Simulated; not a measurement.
**CsPbCl3 (Pm-3m): G0W0 against the exchange fraction of its start**

Aim: G0W0 for CsPbCl3 (Pm-3m) as the exact-exchange fraction of the start is raised.

Calculated with an electronic-structure code; G0W0 on a series of starts, plane waves, PAW.

## Step 1: The structure

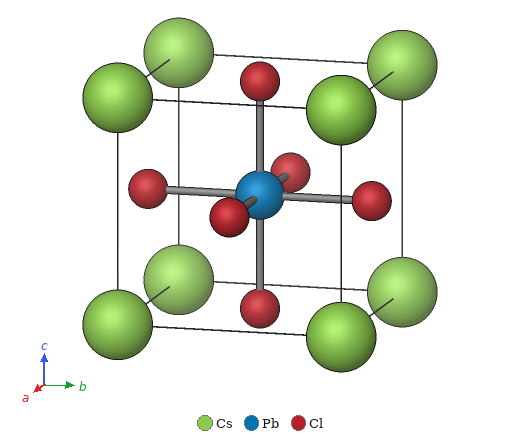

The starting structure, seen slightly off an axis (caesium green, lead blue, chlorine red). Some periodic images of atoms are drawn too.

The cell and positions come from the Crystallography Open Database and are kept as given unless a step says otherwise. Spin-orbit coupling is left out unless a step names it. The default PAW set here is soft_2. Its files were made with PBE.

## Step 2: Start PBE

Now the one-shot GW correction: screening in the RPA, then the self-energy of the levels asked for.

This step: G0W0 on PBE, plane waves, PAW.

input.yaml

```yaml
crystal:
  lattice:
    - [5.605, 0.0, 0.0]
    - [0.0, 5.605, 0.0]
    - [0.0, 0.0, 5.605]
  atoms:
    - { symbol: Cs, position: [0.0, 0.0, 0.0] }
    - { symbol: Pb, position: [0.5, 0.5, 0.5] }
    - { symbol: Cl, position: [0.5, 0.5, 0.0] }
    - { symbol: Cl, position: [0.0, 0.5, 0.5] }
    - { symbol: Cl, position: [0.5, 0.0, 0.5] }
kpoints:
  mp_grid: { grid: [4, 4, 4] }
hamiltonian:
  xc: pbe
scf:
  occupations: { method: fixed }
gw:
  n_empty_bands: 734
  ecut_chi: 150.0
  qp_bands: [v2, c2]
  qp_kpoints: band_edges
  screening: { model: contour_deformation }
```

Run with:

```
$ dft run input.yaml --threads 3 --pin off --max-ram 92160MiB --backend cuda --events-out ev --progress --plain --runs-dir out --devices 1 --max-vram 13GiB
```

Numbers of over 12 decimals in the logs are rounded to 6 here.

The log of the run:

```text
GPUs: using 1 of 1 available (devices: 1).
Engine: dft, x86_64-unknown-linux-gnu
Pseudopotentials: kind: paw
Pseudopotential: Cs, paw, valence charge 9, recommended cutoff 420 eV (normal), Cs.paw
Pseudopotential: Pb, paw, valence charge 14, recommended cutoff 420 eV (normal), Pb.paw
Pseudopotential: Cl, paw, valence charge 7, recommended cutoff 420 eV (normal), Cl.paw
Functional definition: PBE
  parameter kappa = 0.804
  parameter beta = 0.066725
  exchange = pbe_x(kappa = kappa, mu = beta*pi^2/3)
  correlation = pbe_c(beta = beta)
device memory: the entry about to start is reckoned to put 1.1 GiB on a device that reports 57.0 GiB free (of which the cap on the GPU budget leaves the run 13.0 GiB)
GPU FFT provider: cuFFT
GPU libraries: cuBLAS 13.8.2, cuFFT 12.4.0, cuSOLVER 12.3.4
Crystal: 5 atoms, lattice volume = 176.087 Å³
Basis set: ecut = 420 eV, 3407 PW (Γ)
Bands: 27, of which v1, the nominal top of the filled ones, is band 22 counted from 1 (21 counted from 0)
Symmetry: 48 space group operations
Space group: Pm-3m (ITA 221), of the structure as read, at distance tolerance 5.6e-5 Å
k-points: 10 of 64
Non-local potential: Cs, projectors of the file, l = 0: 3, l = 1: 2, l = 2: 2, l = 3: 2
Non-local potential: Pb, projectors of the file, l = 0: 2, l = 1: 2, l = 2: 2, l = 3: 2
Non-local potential: Cl, projectors of the file, l = 0: 2, l = 1: 2, l = 2: 2
PAW form: soft (Blöchl's): semilocal exchange-correlation on the pseudo side does not see the compensation charge
PAW one-centre angular grid: Cs, 194 points (default); XC on 64 Gauss nodes
PAW one-centre angular grid: Pb, 590 points (default); XC on 64 Gauss nodes
PAW one-centre angular grid: Cl, 110 points (default); XC on 64 Gauss nodes
Initial density: superposition of atomic densities (neutral atoms: chi_scale 0, normalization atom), corrected by the library's trained network
Initial wavefunctions: pseudopotential atomic-orbital guess
GPU buffer pool allocated for 64000 grid points (all kernels)
GPU transforms: local potential and band sums: pruned to the plane-wave sphere, on 40×40×40
Functional: x = pbe(κ = 0.804, μ = 0.219515), c = pbe(β = 0.066725)
SCF iter   1: F=—  HF=-20823.255651 eV  |F-HF|=—  |Δ(HF+E_count)|=         —  Δρ=4.97e-4  dr2=5.52e-4  ethr=1.77e-3  ⟨swp⟩=4.7  Hψ=1124  notcnv=0  defer=24
preconditioner: auto → Resta (q_TF=auto, 2.165 Å⁻¹)  ε∞=2.9  [insulator: Δε(μ)=1.936 eV  Ē_g=13.257 eV  n_scr=26 (ndim 8)  ℏωp=18.1 eV  f_vac=0.062  ε∞_Penn≈2.9]
SCF iter   2: F=—  HF=-20823.254605 eV  |F-HF|=—  |Δ(HF+E_count)|=   1.05e-3  Δρ=2.56e-4  dr2=1.32e-4  ethr=1.25e-6  ⟨swp⟩=2.8  Hψ=688  notcnv=0  defer=29
SCF iter   3: F=—  HF=-20823.254631 eV  |F-HF|=—  |Δ(HF+E_count)|=   2.59e-5  Δρ=8.87e-5  dr2=9.47e-6  ethr=2.99e-7  ⟨swp⟩=2.0  Hψ=479  notcnv=0  defer=29
SCF iter   4: F=—  HF=-20823.254645 eV  |F-HF|=—  |Δ(HF+E_count)|=   1.41e-5  Δρ=3.14e-5  dr2=1.50e-6  ethr=2.15e-8  ⟨swp⟩=2.5  Hψ=443  notcnv=0  defer=24
iter 5 did not close the SCF: its close was put off for the readings that it lacked (scf_convergence_deferred on its scf_iter line)
SCF iter   5: F=-20823.254648 eV  HF=-20823.254648 eV  |F-HF|=5.55e-8  |Δ(HF+E_count)|=   3.05e-6  Δρ=5.16e-6  dr2=4.10e-8  ethr=3.42e-9  ⟨swp⟩=2.2  Hψ=449  notcnv=0  defer=25
SCF iter   6: F=-20823.254648 eV  HF=-20823.254648 eV  |F-HF|=7.53e-10  |Δ(HF+E_count)|=   7.23e-8  Δρ=6.17e-7  dr2=1.23e-9  ethr=9.31e-11  ⟨swp⟩=8.7  Hψ=1335  notcnv=0
SCF 1 converged in 6 iterations: F = -20823.254648 eV  dr2 = 1.23e-9
[...]
device memory: the entry about to start is reckoned to put 1.2 GiB (of the 1.3 GiB reckoned in all, the device holds 0.1 GiB already) on a device that reports 56.9 GiB free (of which the cap on the GPU budget leaves the run 12.9 GiB)
NSCF: frozen V_eff on 10 k-points, pencils in batches of 32, up to order 108
[...]
device memory: the entry about to start is reckoned to put 6.4 GiB on a device that reports 56.7 GiB free (of which the cap on the GPU budget leaves the run 13.0 GiB)
NSCF: frozen V_eff on 10 k-points
G₀W₀ screening: q 1/10
[... further progress lines ...]
SCF converged after 6 iterations
Free energy (F): -20823.254648 eV
Harris-Foulkes:  -20823.254648 eV  (|F-HF|=7.53e-10)
Internal energy: -20823.254648 eV  (E = F + TS)
E sigma→0 (E₀):  -20823.254648 eV
Fermi energy:    4.122120 eV
--- Per-component energies (eV) ---
  E_band       = -234.020814
  E_kinetic    = 913.644724
  E_local      = -2668.271888  (includes V_loc(G=0)·N_el)
  E_nonlocal   = 465.775363
  E_hartree    = 1011.037087
  E_xc         = -718.582255
  E_vxc        = -627.253690  (∫ρ·V_xc dr)
  E_paw        = -17446.658693  (= ΣΔE_a)
  E_vpaw       = -339.988961  (= ΣTr[D̂ρ^β])
  E_aug_tail   = 0.000317  (compensation charges beyond the density's cutoff)
  E_ewald      = -2380.199303
  E_smearing   = -0.000000  (= −TS)
  E_closure    = 0.000000  (closes the sum)
  Σ components = -20823.254648   (vs F -20823.254648, Δ=0.00e0)
--- Band table (eV; the first three rows and the last of 10) ---
  k-point 0: bands = [... 18 lower, 1.4707, 1.5782, 1.5782, 1.5782, 7.4574, 8.3927, 8.3927, 9.3016, ... 1 higher]
  k-point 1: bands = [... 18 lower, 1.4216, 1.5234, 1.5234, 1.6772, 7.9622, 8.7426, 8.7971, 8.9438, ... 1 higher]
  k-point 2: bands = [... 18 lower, 1.3729, 1.4678, 1.4678, 2.4264, 7.1389, 8.7953, 9.3025, 9.4428, ... 1 higher]
  k-point 9: bands = [... 18 lower, 1.8981, 1.8981, 1.8981, 4.1221, 6.0485, 6.0485, 6.0485, 9.2141, ... 1 higher]
--- G₀W₀: contour deformation, 7 samples at zero and on the imaginary axis and 2 off it, 64 q-points, 734 empty bands' worth ---
  eigenvalues of the whole cell's RPA ε∞ on this k-mesh (on a slab, of 1 + 4πα/V) = 4.3456, 4.3456, 4.3456; static W/v taken at q = 0 is 0.230119
  bands read: the sum over 756 bands ends inside a degenerate multiplet in 4 slots, whose members it reads at an even weight; the widest, k=0: bands 756 to 758 (counted from 1) at 1/3 each
  gw.qp_kpoints: band_edges: 3 of 10 stored k-points solved, in 1 pass; an edge of the gap read off the rows below is read off those points alone
    valence top: of the k-points left out ik 5 came nearest to being solved in a further pass, in band 22 (counted from 1, as in the quasiparticle table): it holds the edge there only if its correction is more favourable than any solved in that band by at least 0.820 eV; those differ by 0.488 eV
    conduction bottom: of the k-points left out ik 7 came nearest to being solved in a further pass, in band 23 (counted from 1, as in the quasiparticle table): it holds the edge there only if its correction is more favourable than any solved in that band by at least 0.439 eV; those differ by 0.141 eV
    ik  band        ε_KS         Σx   Σc(E_QP)       V_xc       Z   E_QP_lin       E_QP  E_QP is
     0    21      1.5782   -20.6410     3.0625   -16.2537  0.7377     0.1995     0.2535  root
     0    22      1.5782   -20.6410     3.0625   -16.2537  0.7377     0.1995     0.2535  root
     0    23      7.4574    -3.7535    -3.3528    -7.3996  0.8307     7.7521     7.7507  root
     0    24      8.3927    -3.4999    -3.3166    -7.2780  0.8305     8.8578     8.8541  root
     8    21      1.8931   -20.8856     3.0332   -16.5123  0.7410     0.4993     0.5530  root
     8    22      3.5042   -20.1007     1.0870   -18.1189  0.7717     2.5940     2.6095  root
     8    23      6.3381    -8.3842    -3.4124   -12.2310  0.8004     6.7758     6.7726  root
     8    24      6.3381    -8.3842    -3.4124   -12.2310  0.8004     6.7758     6.7726  root
     9    21      1.8981   -20.9020     3.0326   -16.5297  0.7410     0.5049     0.5585  root
     9    22      4.1221   -20.3994     0.8153   -18.7474  0.7758     3.2733     3.2855  root
     9    23      6.0485    -7.8986    -3.3724   -11.6788  0.8044     6.4591     6.4563  root
     9    24      6.0485    -7.8986    -3.3724   -11.6788  0.8044     6.4591     6.4563  root
```

Elapsed: 24 s, on 1 × NVIDIA H100 80GB HBM3 (shared by 6 runs) with 3 threads of AMD EPYC 7R13 (Zen 3), shared host; peak memory 2.6 GiB.

Reading the cycles: dr2 is the Hartree energy of the density residual (eV), the measure of convergence; HF is the Harris–Foulkes estimate of the energy, which meets the free energy F at convergence.

Numbers from this step:

```
bands summed                                 : 756
RPA ε∞ on this mesh (eigenvalues)            : 4.346, 4.346, 4.346
plane waves in the screening matrix          : 739
q-points in the mesh                         : 64
G0W0 gap on the mesh                         : 3.171 eV
k of the valence top                         : -0.5, -0.5, -0.5
k of the conduction bottom                   : -0.5, -0.5, -0.5
starting gap on the mesh                     : 1.926 eV
Z at the valence top                         : 0.7758
Z at the conduction bottom                   : 0.8044
least direct G0W0 gap on the computed points : 3.171 eV
```

The gap on the mesh goes from 1.93 eV to 3.17 eV, a correction of +1.24 eV. Between the two edge states, bare exchange in place of the xc potential would open the gap by 5.43 eV, and correlation takes back 4.19 eV.

## Step 3: Start PBE with 5 % screened exact exchange

The share of exact exchange in the start is moved, to follow start and result together. These starts are built on PBE, whatever the semilocal base run was.

This step: G0W0 on PBE, screened, (fraction 0.05, omega 0.2078 1/A), plane waves, PAW.

input.yaml, as its differences from that of step 2:

```diff
@@ -14,3 +14,6 @@
 hamiltonian:
-  xc: pbe
+  xc:
+    exchange: pbe
+    correlation: pbe
+    exx: { coeff: 0.05, omega: 0.2078 }
 scf:
```

The log of the run:

```text
GPUs: using 1 of 1 available (devices: 1).
[...]
davidson cushion auto → on  (no smearing: the cushion is to keep the highest requested band from converging to the state above it; pin scf.eigensolver.cushion to override)
[...]
GPU FFT provider: cuFFT
GPU libraries: cuBLAS 13.8.2, cuFFT 12.4.0, cuSOLVER 12.3.4
Crystal: 5 atoms, lattice volume = 176.087 Å³
Basis set: ecut = 420 eV, 3407 PW (Γ)
Bands: 27, of which v1, the nominal top of the filled ones, is band 22 counted from 1 (21 counted from 0)
Symmetry: 48 space group operations
[...]
k-points: 10 of 64
[...]
GPU buffer pool allocated for 64000 grid points (all kernels)
[...]
SCF iter   1: F=—  HF=-20823.251656 eV  |F-HF|=—  |Δ(HF+E_count)|=         —  Δρ=4.16e-4  dr2=4.01e-4  ethr=1.77e-3  ⟨swp⟩=14.4  Hψ=1311  notcnv=0
[...]
0    21      1.3857   -20.6464     2.9579   -16.4550  0.7457     0.1108     0.1523  root
     0    22      1.3857   -20.6464     2.9579   -16.4550  0.7457     0.1108     0.1523  root
     0    23      7.5189    -3.7316    -3.3124    -7.3213  0.8360     7.7973     7.7962  root
     0    24      8.4571    -3.4644    -3.2685    -7.1718  0.8360     8.8989     8.8959  root
     8    21      1.7021   -20.8858     2.9310   -16.7056  0.7485     0.4123     0.4529  root
     8    22      3.4105   -20.0971     1.0343   -18.2114  0.7789     2.5466     2.5592  root
     8    23      6.3904    -8.3223    -3.3834   -12.1323  0.8064     6.8199     6.8170  root
     8    24      6.3904    -8.3223    -3.3834   -12.1323  0.8064     6.8199     6.8170  root
     9    21      1.7071   -20.9015     2.9305   -16.7224  0.7485     0.4180     0.4585  root
     9    22      4.0427   -20.3949     0.7720   -18.8217  0.7829     3.2313     3.2414  root
     9    23      6.0986    -7.8483    -3.3431   -11.5921  0.8103     6.5018     6.4993  root
     9    24      6.0986    -7.8483    -3.3431   -11.5921  0.8103     6.5018     6.4993  root
[key lines of the parts left out:]
Free energy (F): -20825.381857 eV
Fermi energy:    4.042664 eV
```

It took 59 s on 1 × NVIDIA H100 80GB HBM3 (shared by 6 runs) with 3 threads; peak memory 2.8 GiB.

Numbers from this step:

```
bands summed                                 : 756
RPA ε∞ on this mesh (eigenvalues)            : 4.123, 4.123, 4.123
plane waves in the screening matrix          : 739
q-points in the mesh                         : 64
G0W0 gap on the mesh                         : 3.258 eV
k of the valence top                         : -0.5, -0.5, -0.5
k of the conduction bottom                   : -0.5, -0.5, -0.5
starting gap on the mesh                     : 2.056 eV
Z at the valence top                         : 0.7829
Z at the conduction bottom                   : 0.8103
least direct G0W0 gap on the computed points : 3.258 eV
```

Against the run with 4×4×4 mesh, 734 empty bands, screening to 150 eV on PBE, the gap moves by +0.09 eV, while the start moved by +0.13 eV.

## Step 4: Start PBE with 20 % screened exact exchange

This step: G0W0 on PBE, screened, (fraction 0.2, omega 0.2078 1/A), plane waves, PAW.

input.yaml, as its differences from that of step 3:

```diff
@@ -17,3 +17,3 @@
     correlation: pbe
-    exx: { coeff: 0.05, omega: 0.2078 }
+    exx: { coeff: 0.2, omega: 0.2078 }
 scf:
```

The log of the run:

```text
GPUs: using 1 of 1 available (devices: 1).
[...]
GPU FFT provider: cuFFT
GPU libraries: cuBLAS 13.8.2, cuFFT 12.4.0, cuSOLVER 12.3.4
Crystal: 5 atoms, lattice volume = 176.087 Å³
Basis set: ecut = 420 eV, 3407 PW (Γ)
Bands: 27, of which v1, the nominal top of the filled ones, is band 22 counted from 1 (21 counted from 0)
Symmetry: 48 space group operations
[...]
k-points: 10 of 64
[...]
8    23      6.5565    -8.1439    -3.2938   -11.8306  0.8231     6.9513     6.9494  root
     8    24      6.5565    -8.1439    -3.2938   -11.8306  0.8231     6.9513     6.9494  root
     9    21      1.1262   -20.8995     2.6540   -17.3088  0.7700     0.1731     0.1896  root
     9    22      3.7981   -20.3801     0.6518   -19.0462  0.8022     3.1105     3.1161  root
     9    23      6.2579    -7.6990    -3.2537   -11.3231  0.8266     6.6300     6.6283  root
     9    24      6.2579    -7.6990    -3.2537   -11.3231  0.8266     6.6300     6.6283  root
[key lines of the parts left out:]
Free energy (F): -20831.804312 eV
Fermi energy:    3.798104 eV
```

The job ended after 65 s (1 × NVIDIA H100 80GB HBM3 (shared by 6 runs) with 3 threads; peak memory 2.8 GiB).

This step gave:

* bands summed: 756
* RPA ε∞ on this mesh (eigenvalues): 3.590, 3.590, 3.590
* plane waves in the screening matrix: 739
* G0W0 gap on the mesh: 3.512 eV
* k of the valence top: -0.5, -0.5, -0.5
* k of the conduction bottom: -0.5, -0.5, -0.5
* starting gap on the mesh: 2.460 eV
* least direct G0W0 gap on the computed points: 3.512 eV

Against the run with 4×4×4 mesh, 734 empty bands, screening to 150 eV on PBE with 5 % screened exact exchange, the gap moves by +0.25 eV, while the start moved by +0.40 eV.

## Step 5: Start PBE with 35 % screened exact exchange

This step: G0W0 on PBE, screened, (fraction 0.35, omega 0.2078 1/A), plane waves, PAW.

input.yaml, as its differences from that of step 4:

```diff
@@ -17,3 +17,3 @@
     correlation: pbe
-    exx: { coeff: 0.2, omega: 0.2078 }
+    exx: { coeff: 0.35, omega: 0.2078 }
 scf:
```

The log of the run:

```text
GPUs: using 1 of 1 available (devices: 1).
[...]
GPU FFT provider: cuFFT
GPU libraries: cuBLAS 13.8.2, cuFFT 12.4.0, cuSOLVER 12.3.4
Crystal: 5 atoms, lattice volume = 176.087 Å³
Basis set: ecut = 420 eV, 3407 PW (Γ)
Bands: 27, of which v1, the nominal top of the filled ones, is band 22 counted from 1 (21 counted from 0)
Symmetry: 48 space group operations
[...]
k-points: 10 of 64
[...]
8    23      6.7351    -7.9742    -3.2030   -11.5218  0.8379     7.0809     7.0797  root
     8    24      6.7351    -7.9742    -3.2030   -11.5218  0.8379     7.0809     7.0797  root
     9    21      0.5348   -20.8965     2.4139   -17.9058  0.7892    -0.0468    -0.0419  root
     9    22      3.5455   -20.3621     0.5444   -19.2728  0.8194     2.9978     3.0006  root
     9    23      6.4296    -7.5521    -3.1639   -11.0427  0.8410     6.7574     6.7564  root
     9    24      6.4296    -7.5521    -3.1639   -11.0427  0.8410     6.7574     6.7564  root
[key lines of the parts left out:]
Free energy (F): -20838.284764 eV
Fermi energy:    3.545526 eV
```

Run time: 75 s. Hardware: 1 × NVIDIA H100 80GB HBM3 (shared by 6 runs) with 3 threads; peak memory 2.8 GiB.

Numbers from this step:

| Item | Value |
| --- | --- |
| bands summed | 756 |
| RPA ε∞ on this mesh (eigenvalues) | 3.199, 3.199, 3.199 |
| plane waves in the screening matrix | 739 |
| G0W0 gap on the mesh | 3.756 eV |
| k of the valence top | -0.5, -0.5, -0.5 |
| k of the conduction bottom | -0.5, -0.5, -0.5 |
| starting gap on the mesh | 2.884 eV |
| least direct G0W0 gap on the computed points | 3.756 eV |

Against the run with 4×4×4 mesh, 734 empty bands, screening to 150 eV on PBE with 20 % screened exact exchange, the gap moves by +0.24 eV, while the start moved by +0.42 eV.

(Continued in part 2 of 2.)

[Paths, hosts, dates, memory and timing lines, banners, echoed tables and standing remarks are left out of the program output.]

[Logs are printed without paths, hosts, clocks, repeated set-up lines and the standing remarks that a program may print on its own settings, such as how far it seeks lower states.]

[Runs of the session that timed out or met a known fault of the program may be left out.]

[Cells called generated may have been cut or substituted from an entry of the Crystallography Open Database or the Materials Project.]

[Hosts, paths, dates, database ids (printed as entryN), source tags and the programs' standing remarks are cut or masked in the printed files.]
